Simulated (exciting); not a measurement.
The O K edge of atom 5 in TiZnO3, space group R3c, with 1 Ti at 1.87 Å, 1 Zn at 2.03 Å, 1 Ti at 2.16 Å and 1 Zn at 2.28 Å (4-fold, site symmetry 1), was computed at 2 levels: exchange and screened direct term (singlet BSE) and independent particles. Common settings: exciting, all-electron LAPW+lo, LDA, 3×3×3 shifted k points, 46 conduction bands, |G+q| up to 3 bohr⁻¹, full RPA screening with nempty = 77, Lorentzian half width 0.45 eV.

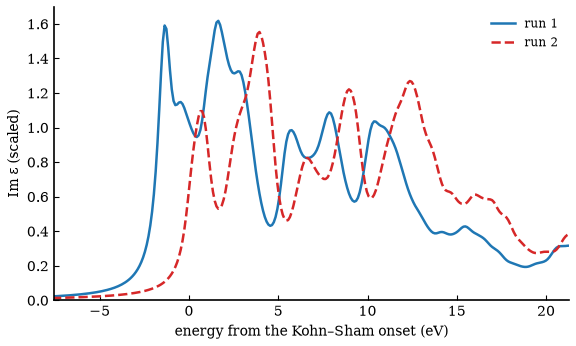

Energy from the Kohn–Sham onset, core level to the lowest empty state found on the meshes used; all runs on one relative scale.

Q: Which run is which, and why?

Run 1: exchange and screened direct term (singlet BSE); highest local maximum in the window at 1.6 eV. Run 2: independent particles; highest local maximum in the window at 3.9 eV. The attractive direct term pulls weight down: the curves pass 0.24 at -2.6 and -0.6 eV in the order of the runs. Fine structure above the first lines is partly noise of the 27-point mesh.

Wall times in the study that this comes from, which may hold more runs than are used here (exciting, LDA, LAPW, TiZnO3, 10 atoms, k-mesh 3×3×3), on shared hosts:

| run | empty bands | hardware | runs | wall time |
| --- | --- | --- | --- | --- |
| SCF | – | 2 MPI ranks of Arm Neoverse V2 | 2 | 4.4 to 4.6 min each |
| core-level BSE | 46 | 2 MPI ranks of Arm Neoverse V2 | 1 | 35 min |
| independent-particle core spectrum, from stored matrix elements | 46 | 2 threads of Arm Neoverse V2 | 1 | 3 s |

Each time is that of one step. Some steps read the files of earlier runs, which need not all be listed here.

[Hosts, paths, dates, database ids (printed as entryN), source tags and the programs' standing remarks are cut or masked in the printed files.]
